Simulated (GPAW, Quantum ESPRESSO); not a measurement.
A computed O K-edge spectrum of one site in a crystal of Mo, O and Sr, with its zero at a photon energy of about 525.7 eV (raw 534.6 eV, less 8.8 eV of added terms; LDA puts this hole about 4 eV below PBE, itself good to a few eV). Method: Quantum ESPRESSO XSpectra, LDA, excited-electron core hole (neutral cell) in a small cell, dipole transitions, broadening that rises with energy.

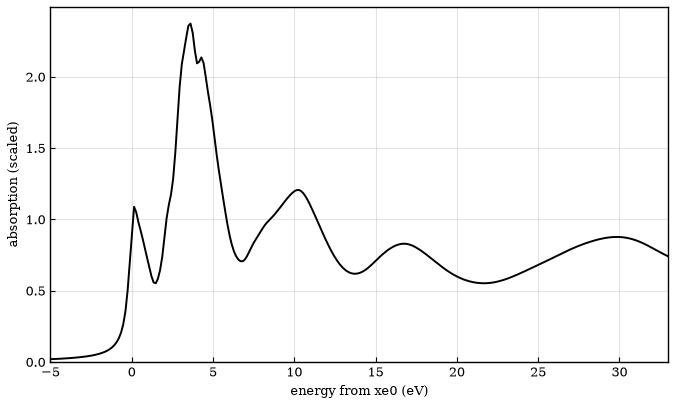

Energy from the energy zero of the input (xe0, at the border of filled and empty states); intensity scaled to a mean of 1 over the first 20 eV.

Q: What surroundings does the absorber have?

A K edge sees empty p states; the first features are O p mixed into the empty d states of the Mo neighbours, and the broad ones above probably into the cations' higher empty bands. It is atom 3 of SrMoO3 (Pm-3m), with 2 Mo at 2.04 Å (linear, site symmetry 4/mmm). Its main maxima below 24 eV lie at 0.1 eV (1.09), 3.6 eV (2.37), 4.3 eV (2.14), 10.3 eV (1.21) and 16.7 eV (0.83). A near-edge spectrum doesn't fix the structure by itself; it is matched against candidates. The unit cell's mesh shows no gap over 0.35 eV. That is right for a metallic compound; for a small-gap or correlated insulator it would be the fault of the functional or of the assumed magnetic order, and the hole would be screened too well. The holes are only 5.8 Å apart, so the shape is probably not converged with cell size; no larger cell was run here. Lifetime broadening is put in by hand, and intensities beyond about 20 eV depend on it and on the partial waves; weight that the partial waves miss at high energy is lost. The structure is a computed Materials Project entry and may be a hypothetical form.

Run times and hardware (LDA, SrMoO3, cutoff 50 Ry), on shared hosts:

| program | run | atoms | k-mesh | core hole | hardware | wall time |
| --- | --- | --- | --- | --- | --- | --- |
| Quantum ESPRESSO's pw.x | SCF | 5 | 7×7×7 | – | 4 MPI ranks of Arm Neoverse V2 | 21 s |
| Quantum ESPRESSO's pw.x | SCF | 10 | 6×6×6 | XCH | 4 MPI ranks of Arm Neoverse V2 | 89 s |
| Quantum ESPRESSO's xspectra.x | a stored spectrum broadened anew | 10 | 7×7×7 | XCH | 1 thread of Arm Neoverse V2 | 7.6 s |

Each time is that of one step. Some steps read the files of earlier runs, which need not all be listed here.

[Hosts, paths, dates, database ids (printed as entryN), source tags and the programs' standing remarks are cut or masked in the printed files.]

[Lists of maxima count a maximum above −3 eV only where it reaches 4 % of the highest in the window and stands out from its surroundings by 2 % of it (1.5 % where it reaches 55 %); shoulders and weaker maxima are passed over, and of the rest the first, up to two pre-edge ones and the few strongest are named.]

[This study's Quantum ESPRESSO runs used version 7.5.]
